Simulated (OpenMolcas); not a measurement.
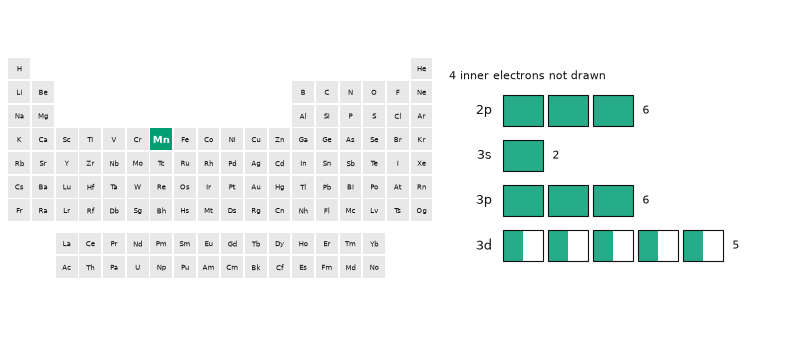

Left, the place of manganese in the periodic table; right, the outer shells of the leading configuration of the lowest level: a box for each of the 2l + 1 orbitals, shaded by the share of the shell that is filled, with the electron count at the right.

# Multiconfigurational calculation: Mn²⁺ (part 1 of 2)

System: Mn²⁺, among 6 point charges of −2 e at 2.29 Å, octahedron (Oh), whose field is part of the energies.
Method: state-averaged CASSCF, active space 5 electrons in the shell 3d, basis ANO-RCC-VDZP, DKH2 scalar Hamiltonian, spin-orbit coupling by RASSI with atomic mean-field integrals (OpenMolcas).

### Input file
```
&GATEWAY
Coord
1

Mn 0.0 0.0 0.0
Basis=ANO-RCC-VDZP
Group=XYZ
NoMove
AngMom=0.0 0.0 0.0
AMFI
XField
3 Angstrom 0
2.290000 0.000000 0.000000 -2.000000
0.000000 2.290000 0.000000 -2.000000
0.000000 0.000000 2.290000 -2.000000
&SEWARD
&RASSCF
FileOrb=start.orb
Symmetry=1
Spin=6
nActEl=5 0 0
Inactive=3 6
Ras2=5 0
CIRoot=1 1 1
SDav=1
CIMx=300
Iter=120 100
PrWF=0.3
OrbListing=Nothing
MaxOrb=0
>>> COPY $Project.JobIph JOB001
&RASSCF
FileOrb=start.orb
Symmetry=1
Spin=4
nActEl=5 0 0
Inactive=3 6
Ras2=5 0
CIRoot=24 24 1
SDav=24
CIMx=300
Iter=120 100
PrWF=0.3
OrbListing=Nothing
MaxOrb=0
>>> COPY $Project.JobIph JOB002
&RASSCF
FileOrb=start.orb
Symmetry=1
Spin=2
nActEl=5 0 0
Inactive=3 6
Ras2=5 0
CIRoot=75 75 1
SDav=75
CIMx=300
Iter=120 100
PrWF=0.3
OrbListing=Nothing
MaxOrb=0
>>> COPY $Project.JobIph JOB003
&RASSI
NrOfJobIphs=3 1 24 75
1
1 2 3 4 5 6 7 8 9 10 11 12 13 14 15 16 17 18 19 20 21 22 23 24
1 2 3 4 5 6 7 8 9 10 11 12 13 14 15 16 17 18 19 20 21 22 23 24 25 26 27
28 29 30 31 32 33 34 35 36 37 38 39 40 41 42 43 44 45 46 47 48 49 50 51
52 53 54 55 56 57 58 59 60 61 62 63 64 65 66 67 68 69 70 71 72 73 74 75
IphNames
JOB001
JOB002
JOB003
EJob
SpinOrbit
DIPRint=1.0
SOCoupling=1000.0
Subsets=2
Property=9
'ANGMOM' 1 'ANGMOM' 2 'ANGMOM' 3 'MLTPL  1' 1 'MLTPL  1' 2 'MLTPL  1' 3
'AMFI' 1 'AMFI' 2 'AMFI' 3
SOProperty=3
'ANGMOM' 1 'ANGMOM' 2 'ANGMOM' 3
```

The file start.orb holds starting orbitals from an earlier step. A driver script formed the levels outside the program, from RASSI's spin-orbit matrix and the active-space energies, averaged over the components of each term or state.

Hardware: 1 CPU thread, shared host.

### Log (extracts)
```
--- SEWARD ---
Basis set label: MN.ANO-RCC...5S4P2D1F.

      Electronic valence basis set:
      ------------------
      Associated Effective Charge  25.000000 au
      Associated Actual Charge     25.000000 au
      Nuclear Model: Point charge

      Shell  nPrim  nBasis  Cartesian Spherical Contaminant
         s      21       5        X
         p      15       4        X
         d      10       2                 X
         f       6       1                 X
                  Relativistic Douglas-Kroll-Hess integrals:
                    - DKH order of Hamiltonian: 2
                    - DKH order of Properties : 0
                  Atomic mean-field integrals
--- RASSCF ---
Wave function specifications:
      -----------------------------

      Number of closed shell electrons          18
      Number of electrons in active shells       5
      Max number of holes in RAS1 space          0
      Max nr of electrons in RAS3 space          0
      Number of inactive orbitals                9
      Number of active orbitals                  5
      Number of secondary orbitals              20
      Spin quantum number                      2.5
      State symmetry                             1
Orbital specifications:
      -----------------------

      Symmetry species                           1   2
                                                ag  au
      Frozen orbitals                            0   0
      Inactive orbitals                          3   6
      Active orbitals                            5   0
      RAS1 orbitals                              0   0
      RAS2 orbitals                              5   0
      RAS3 orbitals                              0   0
      Secondary orbitals                         7  13
      Deleted orbitals                           0   0
      Number of basis functions                 15  19
      Number of CSFs                             1
      Number of root(s) required                 1
      Iter CI   SX   CI       RASSCF       Energy    max ROT     max BLB   max BLB  Level Ln srch  Step   QN
          iter iter root      energy       change     param      element    value   shift minimum  type update
 Nr of preliminary CI iterations:   1
      Total energies have been shifted. Add                -1000.00 au
        1   1    5    1  -162.12511443    0.00E+00  -7.53E-02    8  15 1  1.19E-01*  0.25   0.00    SX    NO
        2   1    5    1  -162.14375046   -1.86E-02*  2.76E-02    6  12 2  1.06E-01*  0.38   0.00    SX    NO
        3   1    5    1  -162.14827275   -4.52E-03* -1.55E-02    6  12 2 -4.04E-02*  0.31   0.00    SX    NO
        4   1    5    1  -162.14927965   -1.01E-03*  7.59E-03    6  12 2  2.43E-02*  0.35   0.00    SX    NO
        5   1    5    1  -162.14956881   -2.89E-04* -2.50E-03    6  12 2 -1.21E-02*  0.33   0.66    QN   YES
        6   1    3    1  -162.14967389   -1.05E-04* -1.72E-04    8  15 1  2.80E-04*  0.34   1.01    QN   YES
        7   1    3    1  -162.14967404   -1.51E-07* -8.32E-05    8  15 1  7.92E-05   0.34   1.48    LS   YES
        8   1    4    1  -162.14967406   -1.79E-08* -1.73E-05    6  12 2  3.77E-05   0.34   1.00    QN   YES
        9   1    3    1  -162.14967406   -2.17E-09   2.01E-06    6   9 2  2.86E-06   0.34   1.07    QN   YES
      Convergence after  9 iterations
       10   1    3    1  -162.14967406   -3.05E-11   2.01E-06    6  12 2 -1.28E-06   0.34   1.07    QN   YES
      Natural orbitals and occupation numbers for root  1
      sym 1:   1.000000   1.000000   1.000000   1.000000   1.000000
::    RASSCF root number  1 Total energy:  -1162.14967406
--- RASSCF ---
Wave function specifications:
      -----------------------------

      Number of closed shell electrons          18
      Number of electrons in active shells       5
      Max number of holes in RAS1 space          0
      Max nr of electrons in RAS3 space          0
      Number of inactive orbitals                9
      Number of active orbitals                  5
      Number of secondary orbitals              20
      Spin quantum number                      1.5
      State symmetry                             1
Orbital specifications:
      -----------------------

      Symmetry species                           1   2
                                                ag  au
      Frozen orbitals                            0   0
      Inactive orbitals                          3   6
      Active orbitals                            5   0
      RAS1 orbitals                              0   0
      RAS2 orbitals                              5   0
      RAS3 orbitals                              0   0
      Secondary orbitals                         7  13
      Deleted orbitals                           0   0
      Number of basis functions                 15  19
      Number of CSFs                            24
      Number of root(s) required                24
      Iter CI   SX   CI       RASSCF       Energy    max ROT     max BLB   max BLB  Level Ln srch  Step   QN
          iter iter root      energy       change     param      element    value   shift minimum  type update
 Nr of preliminary CI iterations:   1
      Total energies have been shifted. Add                -1000.00 au
        1   1    3    0  -161.96465335    0.00E+00   1.55E-02    8  15 1 -2.39E-02*  0.33   0.00    SX    NO
        2   1    5    0  -161.96596405   -1.31E-03*  4.22E-03    6  10 2 -2.50E-02*  0.30   0.00    SX    NO
        3   1    5    0  -161.96616484   -2.01E-04* -3.45E-03    6  10 2  7.70E-03*  0.32   0.00    SX    NO
        4   1    5    0  -161.96621459   -4.97E-05* -1.60E-03    6  10 2 -5.73E-03*  0.31   0.00    SX    NO
        5   1    4    0  -161.96622863   -1.40E-05*  6.20E-04    6  10 2  2.78E-03*  0.31   0.65    QN   YES
        6   1    3    0  -161.96623472   -6.09E-06*  1.92E-05    6  10 2 -4.65E-05   0.31   1.01    QN   YES
        7   1    3    0  -161.96623473   -5.32E-09  -5.80E-06    6  10 2 -1.65E-05   0.31   1.33    QN   YES
      Convergence after  7 iterations
        8   1    3    0  -161.96623473   -3.84E-10  -5.80E-06    8  15 1  4.29E-07   0.31   1.33    QN   YES
      Natural orbitals and occupation numbers for root  1
      sym 1:   1.627659   1.014416   1.125997   0.868480   0.363447
      Natural orbitals and occupation numbers for root  2
      sym 1:   1.014963   1.721519   0.276125   1.025610   0.961784
      Natural orbitals and occupation numbers for root  3
      sym 1:   1.650799   1.019021   0.892809   1.097365   0.340006
::    RASSCF root number  1 Total energy:  -1162.01161894
::    RASSCF root number  2 Total energy:  -1162.01161894
::    RASSCF root number  3 Total energy:  -1162.01161894
::    RASSCF root number  4 Total energy:  -1162.00649527
::    RASSCF root number  5 Total energy:  -1162.00649527
::    RASSCF root number  6 Total energy:  -1162.00649527
::    RASSCF root number  7 Total energy:  -1162.00494612
::    RASSCF root number  8 Total energy:  -1162.00494612
::    RASSCF root number  9 Total energy:  -1162.00434262
::    RASSCF root number 10 Total energy:  -1161.97591401
::    RASSCF root number 11 Total energy:  -1161.97591401
::    RASSCF root number 12 Total energy:  -1161.97591401
::    RASSCF root number 13 Total energy:  -1161.97224706
::    RASSCF root number 14 Total energy:  -1161.97224706
::    RASSCF root number 15 Total energy:  -1161.97224706
::    RASSCF root number 16 Total energy:  -1161.96873655
::    RASSCF root number 17 Total energy:  -1161.96873655
::    RASSCF root number 18 Total energy:  -1161.90908280
::    RASSCF root number 19 Total energy:  -1161.90908280
::    RASSCF root number 20 Total energy:  -1161.90908280
::    RASSCF root number 21 Total energy:  -1161.90308357
::    RASSCF root number 22 Total energy:  -1161.90308357
::    RASSCF root number 23 Total energy:  -1161.90308357
::    RASSCF root number 24 Total energy:  -1161.90260049
--- RASSCF ---
Wave function specifications:
      -----------------------------

      Number of closed shell electrons          18
      Number of electrons in active shells       5
      Max number of holes in RAS1 space          0
      Max nr of electrons in RAS3 space          0
      Number of inactive orbitals                9
      Number of active orbitals                  5
      Number of secondary orbitals              20
      Spin quantum number                      0.5
      State symmetry                             1
Orbital specifications:
      -----------------------

      Symmetry species                           1   2
                                                ag  au
      Frozen orbitals                            0   0
      Inactive orbitals                          3   6
      Active orbitals                            5   0
      RAS1 orbitals                              0   0
      RAS2 orbitals                              5   0
      RAS3 orbitals                              0   0
      Secondary orbitals                         7  13
      Deleted orbitals                           0   0
      Number of basis functions                 15  19
      Number of CSFs                            75
      Number of root(s) required                75
      Iter CI   SX   CI       RASSCF       Energy    max ROT     max BLB   max BLB  Level Ln srch  Step   QN
          iter iter root      energy       change     param      element    value   shift minimum  type update
 Nr of preliminary CI iterations:   1
      Total energies have been shifted. Add                -1000.00 au
        1   1    3    0  -161.85711170    0.00E+00   9.15E-03    8  15 1 -1.41E-02*  0.31   0.00    SX    NO
        2   1    5    0  -161.85756561   -4.54E-04* -2.76E-03    6  10 2 -1.52E-02*  0.29   0.00    SX    NO
        3   1    5    0  -161.85763920   -7.36E-05* -2.19E-03    6  10 2  5.05E-03*  0.30   0.00    SX    NO
        4   1    5    0  -161.85765885   -1.97E-05* -1.08E-03    6  10 2 -3.72E-03*  0.30   0.00    SX    NO
        5   1    4    0  -161.85766485   -5.99E-06*  4.18E-04    6  10 2  1.90E-03*  0.30   0.64    QN   YES
        6   1    3    0  -161.85766769   -2.84E-06*  9.12E-06    6  10 2 -2.65E-05   0.30   1.00    QN   YES
        7   1    3    0  -161.85766769   -1.50E-09   2.65E-06    6  10 2 -8.69E-06   0.30   1.33    QN   YES
      Convergence after  7 iterations
        8   1    3    0  -161.85766769   -1.04E-10   2.65E-06    8  15 1  1.22E-07   0.30   1.33    QN   YES
      Natural orbitals and occupation numbers for root  1
      sym 1:   1.606757   1.023048   0.379518   1.585805   0.404871
      Natural orbitals and occupation numbers for root  2
      sym 1:   1.608197   1.591895   1.017943   0.377765   0.404200
      Natural orbitals and occupation numbers for root  3
      sym 1:   1.555937   1.562194   0.460953   1.067851   0.353065
::    RASSCF root number  1 Total energy:  -1161.95225353
::    RASSCF root number  2 Total energy:  -1161.95225353
::    RASSCF root number  3 Total energy:  -1161.95225353
::    RASSCF root number  4 Total energy:  -1161.94933886
::    RASSCF root number  5 Total energy:  -1161.94762291
::    RASSCF root number  6 Total energy:  -1161.94762291
::    RASSCF root number  7 Total energy:  -1161.94762291
::    RASSCF root number  8 Total energy:  -1161.94701232
::    RASSCF root number  9 Total energy:  -1161.94701232
::    RASSCF root number 10 Total energy:  -1161.94701232
::    RASSCF root number 11 Total energy:  -1161.94563953
::    RASSCF root number 12 Total energy:  -1161.94563953
::    RASSCF root number 13 Total energy:  -1161.94324220
::    RASSCF root number 14 Total energy:  -1161.92647200
::    RASSCF root number 15 Total energy:  -1161.92647200
::    RASSCF root number 16 Total energy:  -1161.92647200
::    RASSCF root number 17 Total energy:  -1161.92075380
::    RASSCF root number 18 Total energy:  -1161.92075380
::    RASSCF root number 19 Total energy:  -1161.91332096
::    RASSCF root number 20 Total energy:  -1161.91332096
::    RASSCF root number 21 Total energy:  -1161.91332096
::    RASSCF root number 22 Total energy:  -1161.90837914
::    RASSCF root number 23 Total energy:  -1161.90697864
::    RASSCF root number 24 Total energy:  -1161.90697864
::    RASSCF root number 25 Total energy:  -1161.90697864
::    RASSCF root number 26 Total energy:  -1161.89920001
::    RASSCF root number 27 Total energy:  -1161.89920001
::    RASSCF root number 28 Total energy:  -1161.89920001
::    RASSCF root number 29 Total energy:  -1161.89650284
::    RASSCF root number 30 Total energy:  -1161.89650284
```

(Continued in part 2.) Outcome of the run: converged.

The OpenMolcas run behind this took 16 s on one thread (processor not recorded).
